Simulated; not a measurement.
**Geometry relaxation, with input and output: CH$_{5}$BSSn**

- system: CH$_{5}$BSSn
- method: RKS PBE0-D4/def2-TZVP

The geometry: PBE-D4/def2-SVP start. Figures and captions count atoms from 1; the log counts them from 0 in places.

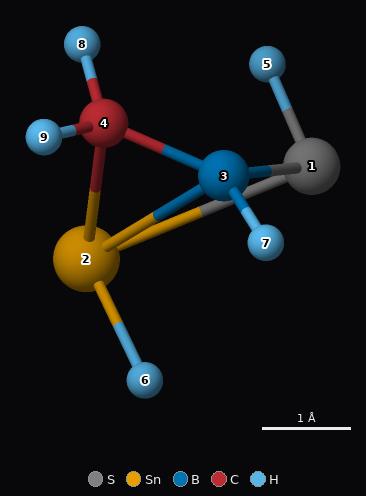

**Figure 1.** The input geometry (ball-and-stick view, seen at a tilt; atoms are numbered from 1 in the order of the input). Sticks mark near contacts.

**Input file**
```yaml
crystal:
  periodic: [false, false, false]
  atoms:
    - {symbol: S, position_ang: [-0.968314, 0.397538, 1.584719]}
    - {symbol: Sn, position_ang: [-1.418191, -0.536735, -1.014297]}
    - {symbol: B, position_ang: [0.464497, 0.632306, 0.366049]}
    - {symbol: C, position_ang: [0.914604, -0.576475, -0.398047]}
    - {symbol: H, position_ang: [-0.737716, -0.902245, 1.937328]}
    - {symbol: H, position_ang: [-1.416226, 1.205323, -1.455470]}
    - {symbol: H, position_ang: [0.704760, 1.799004, 0.148120]}
    - {symbol: H, position_ang: [0.900774, -1.592924, 0.036749]}
    - {symbol: H, position_ang: [1.644312, -0.471992, -1.222251]}
basis:
  gaussian: {orbitals: def2-TZVP}
hamiltonian: {xc: pbe0, dispersion: d4}
relax: {f_tol: 0.005, max_steps: 150}
```

Launched with:
```bash
dft run in.yaml --threads 4 --pin off --events-out ev --progress --plain --max-ram 10444MiB
```

**Log**
```
Functional definition: PBE0
  name "PBE0"
  cite "Adamo & Barone, J. Chem. Phys. 110, 6158 (1999) doi:10.1063/1.478522"
  cite "Perdew, Burke & Ernzerhof, Phys. Rev. Lett. 77, 3865 (1996) doi:10.1103/PhysRevLett.77.3865"
  parent pbe
  parameter a = 0.25
  parameter kappa = 0.804
  parameter beta = 0.06672455060314922
  exchange = (1 - a)*pbe_x(kappa = kappa, mu = beta*pi^2/3) + a*exact_x
  correlation = pbe_c(beta = beta)
1301 factors; their error is unknown
mean field evaluation 1: about -18447.8895 eV, gradient 5.9e1 eV
mean field evaluation 2: about -18414.1132 eV, gradient 1.1e2 eV
mean field evaluation 4: about -18456.9617 eV, gradient 8.3e0 eV
mean field evaluation 8: about -18457.1458 eV, gradient 1.8e-1 eV
mean field evaluation 16: about -18457.2418 eV, gradient 3.3e-4 eV
mean field -18457.24184916 eV, -678.2911271888 hartree, gradient 5.0e-5 eV, S^2 0.000000; 0 other end points of the search recorded, 0 dependent functions left out
the calculation of the forces begins
reference -18457.24188356 eV, -678.2911284529 hartree; 27, 27 occupied and 152, 152 virtual orbitals, 1301 factors
relax step   1: F+E_penalty+E_count = -18457.45832399 eV  Δ(F+E_penalty+E_count) = +0.000e0 eV  max|allowed force component| = 5.290e-1 eV/Å  Δτ_max = 0.0000 Å  (30 SCF iters, accepted)
these checks for a lower state are left out or cut short: starts, cluster_reference, orbital_swaps, neighbouring_geometries, increment
1301 factors; their error is unknown
mean field -18457.27365356 eV, -678.2922959788 hartree, gradient 9.1e-6 eV, S^2 0.000000; 0 other end points of the search recorded, 0 dependent functions left out
the calculation of the forces begins
reference -18457.27368769 eV, -678.2922972333 hartree; 27, 27 occupied and 152, 152 virtual orbitals, 1301 factors
relax step   2: F+E_penalty+E_count = -18457.48698733 eV  Δ(F+E_penalty+E_count) = -2.866e-2 eV  max|allowed force component| = 3.171e-1 eV/Å  Δτ_max = 0.0794 Å  (32 SCF iters, accepted)
these checks for a lower state are left out or cut short: starts, cluster_reference, orbital_swaps, neighbouring_geometries, increment
1301 factors; their error is unknown
mean field evaluation 32: about -18457.2858 eV, gradient 2.6e-5 eV
mean field -18457.28584010 eV, -678.2927438259 hartree, gradient 2.6e-5 eV, S^2 0.000000; 0 other end points of the search recorded, 0 dependent functions left out
the calculation of the forces begins
reference -18457.28587430 eV, -678.2927450827 hartree; 27, 27 occupied and 152, 152 virtual orbitals, 1301 factors
relax step   3: F+E_penalty+E_count = -18457.50074616 eV  Δ(F+E_penalty+E_count) = -1.376e-2 eV  max|allowed force component| = 1.390e-1 eV/Å  Δτ_max = 0.0706 Å  (31 SCF iters, accepted)
these checks for a lower state are left out or cut short: starts, cluster_reference, orbital_swaps, neighbouring_geometries, increment
1301 factors; their error is unknown
mean field -18457.28728803 eV, -678.2927970365 hartree, gradient 2.5e-5 eV, S^2 0.000000; 0 other end points of the search recorded, 0 dependent functions left out
the calculation of the forces begins
reference -18457.28732222 eV, -678.2927982929 hartree; 27, 27 occupied and 152, 152 virtual orbitals, 1301 factors
relax step   4: F+E_penalty+E_count = -18457.50309752 eV  Δ(F+E_penalty+E_count) = -2.351e-3 eV  max|allowed force component| = 8.598e-2 eV/Å  Δτ_max = 0.0293 Å  (32 SCF iters, accepted)
these checks for a lower state are left out or cut short: starts, cluster_reference, orbital_swaps, neighbouring_geometries, increment
1301 factors; their error is unknown
mean field -18457.28749019 eV, -678.2928044658 hartree, gradient 2.5e-5 eV, S^2 0.000000; 0 other end points of the search recorded, 0 dependent functions left out
the calculation of the forces begins
reference -18457.28752439 eV, -678.2928057225 hartree; 27, 27 occupied and 152, 152 virtual orbitals, 1301 factors
relax step   5: F+E_penalty+E_count = -18457.50329280 eV  Δ(F+E_penalty+E_count) = -1.953e-4 eV  max|allowed force component| = 6.847e-2 eV/Å  Δτ_max = 0.0140 Å  (33 SCF iters, accepted)
these checks for a lower state are left out or cut short: starts, cluster_reference, orbital_swaps, neighbouring_geometries, increment
1301 factors; their error is unknown
mean field -18457.28844920 eV, -678.2928397088 hartree, gradient 2.5e-5 eV, S^2 0.000000; 0 other end points of the search recorded, 0 dependent functions left out
the calculation of the forces begins
reference -18457.28848339 eV, -678.2928409649 hartree; 27, 27 occupied and 152, 152 virtual orbitals, 1301 factors
relax step   6: F+E_penalty+E_count = -18457.50396011 eV  Δ(F+E_penalty+E_count) = -6.673e-4 eV  max|allowed force component| = 2.400e-2 eV/Å  Δτ_max = 0.0110 Å  (33 SCF iters, accepted)
these checks for a lower state are left out or cut short: starts, cluster_reference, orbital_swaps, neighbouring_geometries, increment
1301 factors; their error is unknown
mean field -18457.28848862 eV, -678.2928411573 hartree, gradient 2.5e-5 eV, S^2 0.000000; 0 other end points of the search recorded, 0 dependent functions left out
the calculation of the forces begins
reference -18457.28852280 eV, -678.2928424134 hartree; 27, 27 occupied and 152, 152 virtual orbitals, 1301 factors
relax step   7: F+E_penalty+E_count = -18457.50397900 eV  Δ(F+E_penalty+E_count) = -1.889e-5 eV  max|allowed force component| = 1.539e-2 eV/Å  Δτ_max = 0.0055 Å  (32 SCF iters, accepted)
these checks for a lower state are left out or cut short: starts, cluster_reference, orbital_swaps, neighbouring_geometries, increment
1301 factors; their error is unknown
mean field evaluation 64: about -18457.2884 eV, gradient 3.1e-1 eV
mean field -18457.28851450 eV, -678.2928421085 hartree, gradient 2.5e-5 eV, S^2 0.000000; 0 other end points of the search recorded, 0 dependent functions left out
the calculation of the forces begins
reference -18457.28854869 eV, -678.2928433648 hartree; 27, 27 occupied and 152, 152 virtual orbitals, 1301 factors
relax step   8: F+E_penalty+E_count = -18457.50403038 eV  Δ(F+E_penalty+E_count) = -5.138e-5 eV  max|allowed force component| = 8.603e-3 eV/Å  Δτ_max = 0.0034 Å  (33 SCF iters, accepted)
these checks for a lower state are left out or cut short: starts, cluster_reference, orbital_swaps, neighbouring_geometries, increment
1301 factors; their error is unknown
mean field -18457.28853006 eV, -678.2928426801 hartree, gradient 2.5e-5 eV, S^2 0.000000; 0 other end points of the search recorded, 0 dependent functions left out
the calculation of the forces begins
reference -18457.28856424 eV, -678.2928439365 hartree; 27, 27 occupied and 152, 152 virtual orbitals, 1301 factors
relax step   9: F+E_penalty+E_count = -18457.50403828 eV  Δ(F+E_penalty+E_count) = -7.905e-6 eV  max|allowed force component| = 3.551e-3 eV/Å  Δτ_max = 0.0007 Å  (34 SCF iters, accepted)
1301 factors; their error is unknown
mean field evaluation 96: about -18457.2885 eV, gradient 2.0e-3 eV
```

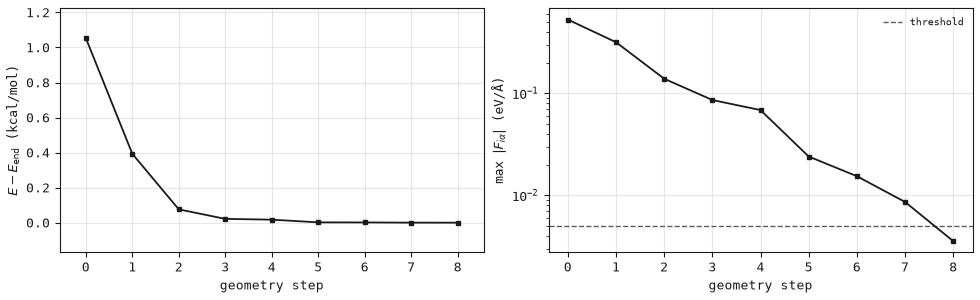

**Figure 2.** Progress of the relaxation, step by step (the first geometry is step 0 here and step 1 in the log).

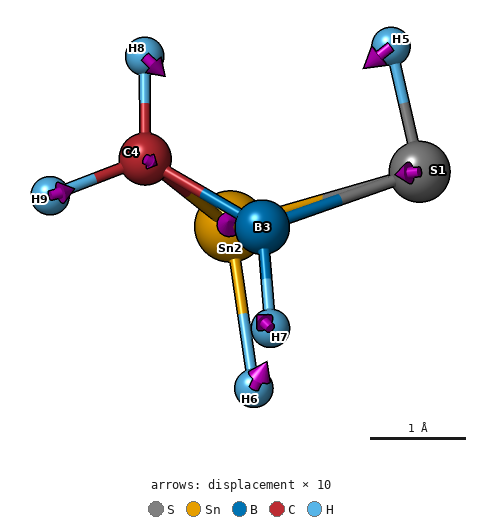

**Figure 3.** The starting structure with the displacements as pink arrows, magnified 10 times (ball-and-stick view, seen at a tilt). The two geometries are laid on each other by the best rigid fit. Over 8 geometry steps the energy falls by 1.05 kcal/mol. The largest force component goes from 0.53 to 0.0036 eV/Å. The largest move after the best rigid fit is that of H5, 0.039 Å. Largest moves by element: H 0.039 Å, Sn 0.038 Å, S 0.031 Å, C 0.016 Å, B 0.004 Å. Distances before and after: S1–Sn2 2.798 → 2.744 Å, Sn2–C4 2.413 → 2.365 Å, Sn2–B3 2.611 → 2.571 Å, Sn2–H6 1.797 → 1.770 Å. (Atoms are counted from 1 in the order of the input.)

```
mean field -18457.28853006 eV, -678.2928426801 hartree, gradient 2.5e-5 eV, S^2 0.000000; 1 other end points of the search recorded, 0 dependent functions left out
the calculation of the forces begins
reference -18457.28856424 eV, -678.2928439365 hartree; 27, 27 occupied and 152, 152 virtual orbitals, 1301 factors
Total energy: -18457.50407247 eV, -678.3007637176 hartree
Atom 0 at    -0.964577     0.385411     1.556616 Å, force     0.001179     0.000230    -0.000153 eV/Å
Atom 1 at    -1.385852    -0.526941    -0.996895 Å, force     0.000544    -0.002056     0.001180 eV/Å
Atom 2 at     0.463301     0.631547     0.362516 Å, force    -0.002159    -0.001631     0.003551 eV/Å
Atom 3 at     0.900346    -0.569179    -0.394384 Å, force     0.000093    -0.000175    -0.002930 eV/Å
Atom 4 at    -0.726944    -0.893186     1.901157 Å, force    -0.000605    -0.000101    -0.000191 eV/Å
Atom 5 at    -1.408427     1.190903    -1.423810 Å, force    -0.000229     0.002154    -0.001306 eV/Å
Atom 6 at     0.703351     1.775059     0.137403 Å, force     0.000378     0.002937    -0.000462 eV/Å
Atom 7 at     0.886650    -1.565592     0.043660 Å, force     0.000458    -0.000262     0.000496 eV/Å
Atom 8 at     1.620651    -0.474221    -1.203364 Å, force     0.000340    -0.001095    -0.000185 eV/Å
Dipole moment:    -0.020522    -0.327280     0.045719 e Å
```

**Trajectory as extended XYZ (Å, eV, eV/Å), 9 frames, from step=1 to step=9**
```
9
Properties=species:S:1:pos:R:3:forces:R:3 step=1 energy=-18457.45832
S    -0.9683    0.3975    1.5847    0.2705  -0.5245  -0.2188
Sn   -1.4182   -0.5367   -1.0143    0.3526   0.3597   0.1924
B     0.4645    0.6323    0.3660   -0.0024  -0.0013  -0.1536
C     0.9146   -0.5765   -0.3980   -0.0278  -0.0483  -0.0372
H    -0.7377   -0.9022    1.9373   -0.0812   0.4866  -0.1575
H    -1.4162    1.2053   -1.4555   -0.0163  -0.2691   0.0770
H     0.7048    1.7990    0.1481   -0.0875  -0.4738   0.0528
H     0.9008   -1.5929    0.0367   -0.0005   0.5290  -0.2044
H     1.6443   -0.4720   -1.2223   -0.4075  -0.0582   0.4493
9
Properties=species:S:1:pos:R:3:forces:R:3 step=2 energy=-18457.48699
S    -0.9769    0.3941    1.5443    0.1728  -0.2069   0.1013
Sn   -1.3645   -0.5181   -0.9589   -0.2976  -0.3171  -0.2393
B     0.4678    0.6352    0.3567    0.0558   0.1193   0.0337
C     0.9044   -0.5716   -0.3961    0.1671  -0.0312   0.0437
H    -0.7555   -0.9003    1.8721   -0.0147   0.2188   0.0188
H    -1.3984    1.1773   -1.3878    0.0057   0.2263  -0.0821
H     0.6987    1.7851    0.1236   -0.0082  -0.1433   0.0411
H     0.8960   -1.5706    0.0475    0.0172   0.1525  -0.0608
H     1.6169   -0.4774   -1.2185   -0.0981  -0.0184   0.1436
9
Properties=species:S:1:pos:R:3:forces:R:3 step=3 energy=-18457.50075
S    -0.9737    0.3757    1.5506    0.0713  -0.0448   0.0712
Sn   -1.3857   -0.5142   -0.9970   -0.0461  -0.1390  -0.0388
B     0.4648    0.6291    0.3635   -0.0377   0.0322   0.0252
C     0.8949   -0.5711   -0.3980    0.1072   0.0071   0.0051
H    -0.7140   -0.8944    1.9289   -0.0450   0.1085  -0.0883
H    -1.4048    1.1935   -1.4435    0.0032   0.0637   0.0256
H     0.7007    1.7758    0.1420    0.0008  -0.0395   0.0043
H     0.8878   -1.5678    0.0412   -0.0283   0.0202  -0.0197
H     1.6187   -0.4728   -1.2048   -0.0253  -0.0083   0.0153
9
Properties=species:S:1:pos:R:3:forces:R:3 step=4 energy=-18457.50310
S    -0.9684    0.3874    1.5521    0.0412  -0.0860   0.0126
Sn   -1.3895   -0.5355   -0.9960    0.0494   0.0825   0.0108
B     0.4673    0.6343    0.3618   -0.0761  -0.0277   0.0028
C     0.9004   -0.5675   -0.3960    0.0019  -0.0086  -0.0160
H    -0.7278   -0.8923    1.9032   -0.0129   0.0829  -0.0203
H    -1.4057    1.1866   -1.4188   -0.0157  -0.0287  -0.0054
H     0.7084    1.7793    0.1419    0.0035  -0.0160  -0.0055
H     0.8808   -1.5657    0.0383    0.0230   0.0127   0.0130
H     1.6231   -0.4728   -1.2036   -0.0142  -0.0110   0.0081
9
Properties=species:S:1:pos:R:3:forces:R:3 step=5 energy=-18457.50329
S    -0.9648    0.3848    1.5540    0.0085  -0.0445  -0.0016
Sn   -1.3859   -0.5329   -0.9998    0.0233   0.0685   0.0164
B     0.4645    0.6367    0.3610   -0.0071  -0.0235   0.0075
C     0.9023   -0.5666   -0.3915   -0.0451  -0.0073  -0.0197
H    -0.7203   -0.8959    1.8919   -0.0099   0.0425   0.0022
H    -1.4183    1.1895   -1.4223    0.0059  -0.0332   0.0010
H     0.7130    1.7801    0.1427   -0.0173  -0.0081  -0.0105
H     0.8752   -1.5625    0.0480    0.0312   0.0095  -0.0032
H     1.6227   -0.4794   -1.2011    0.0104  -0.0039   0.0081
9
Properties=species:S:1:pos:R:3:forces:R:3 step=6 energy=-18457.50396
S    -0.9669    0.3845    1.5538    0.0226  -0.0209   0.0027
Sn   -1.3862   -0.5274   -0.9971    0.0010   0.0039  -0.0031
B     0.4641    0.6327    0.3610   -0.0169  -0.0005   0.0127
C     0.9003   -0.5691   -0.3947    0.0042  -0.0013   0.0019
H    -0.7249   -0.8940    1.8995   -0.0076   0.0240  -0.0045
H    -1.4115    1.1918   -1.4218    0.0036  -0.0050  -0.0007
H     0.7059    1.7766    0.1387   -0.0037  -0.0032  -0.0038
H     0.8860   -1.5643    0.0464   -0.0025   0.0020  -0.0060
H     1.6217   -0.4769   -1.2030   -0.0008   0.0009   0.0009
9
Properties=species:S:1:pos:R:3:forces:R:3 step=7 energy=-18457.50398
S    -0.9644    0.3851    1.5566   -0.0019   0.0035  -0.0033
Sn   -1.3868   -0.5275   -0.9961    0.0022   0.0037  -0.0060
B     0.4625    0.6319    0.3612    0.0024  -0.0154   0.0130
C     0.9002   -0.5690   -0.3951   -0.0006   0.0010   0.0056
H    -0.7263   -0.8931    1.9024    0.0014   0.0009  -0.0028
H    -1.4080    1.1906   -1.4234   -0.0040  -0.0001  -0.0001
H     0.7034    1.7752    0.1369    0.0000   0.0062  -0.0015
H     0.8841   -1.5661    0.0415    0.0069   0.0045   0.0047
H     1.6237   -0.4734   -1.2011   -0.0064  -0.0043  -0.0096
9
Properties=species:S:1:pos:R:3:forces:R:3 step=8 energy=-18457.50403
S    -0.9648    0.3855    1.5562    0.0005  -0.0020   0.0013
Sn   -1.3862   -0.5268   -0.9972    0.0038  -0.0080   0.0041
B     0.4631    0.6315    0.3622   -0.0010  -0.0034   0.0048
C     0.9004   -0.5692   -0.3944   -0.0017   0.0002  -0.0041
H    -0.7266   -0.8929    1.9011   -0.0017   0.0008  -0.0003
H    -1.4086    1.1906   -1.4232   -0.0004   0.0086  -0.0035
H     0.7036    1.7749    0.1376    0.0004   0.0061  -0.0023
H     0.8865   -1.5656    0.0436    0.0002  -0.0007   0.0004
H     1.6210   -0.4742   -1.2031   -0.0001  -0.0016  -0.0004
9
Properties=species:S:1:pos:R:3:forces:R:3 step=9 energy=-18457.50404
S    -0.9646    0.3854    1.5566    0.0012   0.0002  -0.0002
Sn   -1.3859   -0.5269   -0.9969    0.0005  -0.0021   0.0012
B     0.4633    0.6315    0.3625   -0.0022  -0.0016   0.0036
C     0.9003   -0.5692   -0.3944    0.0001  -0.0002  -0.0029
H    -0.7269   -0.8932    1.9012   -0.0006  -0.0001  -0.0002
H    -1.4084    1.1909   -1.4238   -0.0002   0.0022  -0.0013
H     0.7034    1.7751    0.1374    0.0004   0.0029  -0.0005
H     0.8867   -1.5656    0.0437    0.0005  -0.0003   0.0005
H     1.6207   -0.4742   -1.2034    0.0003  -0.0011  -0.0002
```

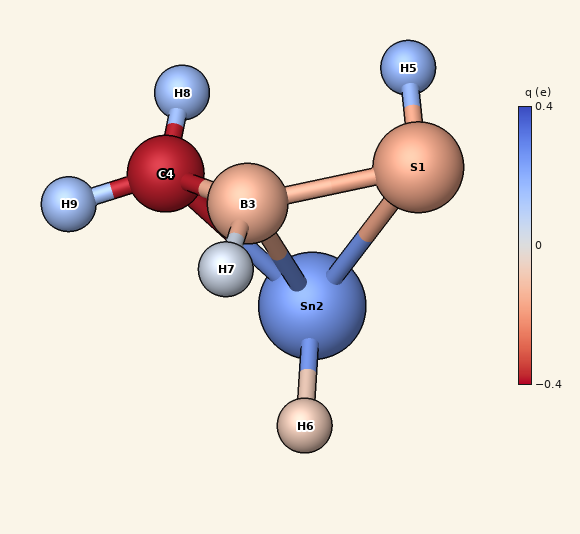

**Figure 4.** Mulliken charges, as the colour of each atom (ball-and-stick view, seen at a tilt; atoms are numbered from 1 in the order of the input; Mulliken charges depend strongly on the basis). By element: S −0.16, Sn +0.24, B −0.14, C −0.38 and H −0.07 to +0.18 e.

**Summary**

| quantity | value |
| --- | --- |
| outcome | converged |
| total energy | −18457.5041 eV |
| mean-field energy | −18457.2886 eV |
| dispersion energy | −0.2155 eV |
| SCF solution under orbital rotations | stable |
| largest force (length of the vector) at the end | 0.004 eV/Å |
| dipole moment | 1.59 D |
| hardware | 4 threads of Arm Neoverse V1, 23 GiB of memory available, shared host |
| wall time | 34 s (CPU time 2.1 min) |
| peak memory | 0.47 GiB |
